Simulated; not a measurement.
# WIBrO₂: electron bands

A single layer of WIBrO₂ with a square cell, 5.2 Å from its lowest to its highest nuclei; a = 3.813 Å in the plane. The bands below were calculated with the PBE functional (a plane-wave cutoff of 420 eV and 7 × 7 × 1 k-points). Dots are the computed points. Zero is the Fermi level.

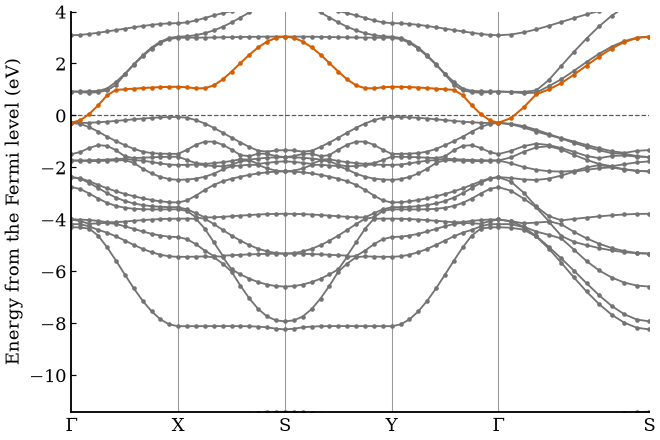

One band crosses the Fermi level on these lines, so there is no gap. It runs from −0.28 eV at Γ to 3.04 eV at S. Spin–orbit coupling is left out.

Measured cost: 22 s on 4 threads of Arm Neoverse V2, shared host (SCF and bands, PBE, WIBrO2, 5 atoms, k-mesh 7×7×1, cutoff 420 eV).
